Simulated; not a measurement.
# Valence band of 1H-MoTe₂ trilayer at several photon energies

1H-MoTe₂ trilayer, with a = 3.518 Å in the plane. Computed with PBEsol (a plane-wave cutoff of 420 eV and 12 × 12 × 1 k-points). Each shell's density of states is weighted with its atomic cross section and its angular factor (unpolarised light, analyser at 60°) and broadened (Gaussian of 0.35 eV, Lorentzian of 0.05 eV). Atoms further below the surface count less.

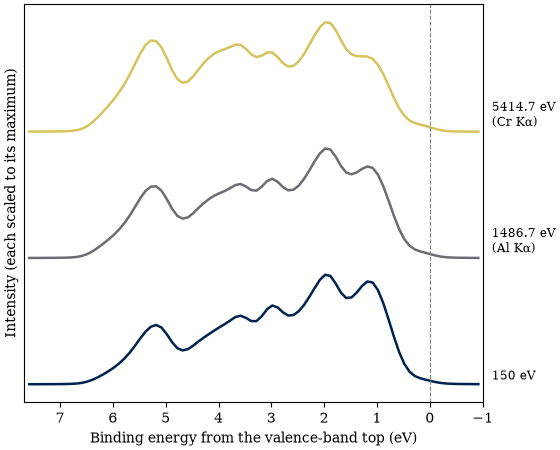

Shares of the plotted intensity:

```
    photon energy  Te 5p (%)  Mo 4d (%)  Te 5s (%)
           150 eV         29         66          3
1486.7 eV (Al Kα)         51         44          4
5414.7 eV (Cr Kα)         76         14          8
```

Te 5p gives 29 % of the plotted intensity at 150 eV and 76 % at 5414.7 eV. Another strong line lies outside the plot: Te 5s at 11.2 eV.

The levels are Kohn–Sham ones, so measured peaks can lie elsewhere, and satellites and background are missing. Spin–orbit coupling is left out; with Te it would split and shift some states.

Run time: 38 s on 4 threads of Intel Xeon Platinum 8375C at 2.90GHz (Ice Lake), shared host (SCF, states at listed k-points and DOS, PBEsol, Te2Mo, 9 atoms, k-mesh 12×12×1, cutoff 420 eV).
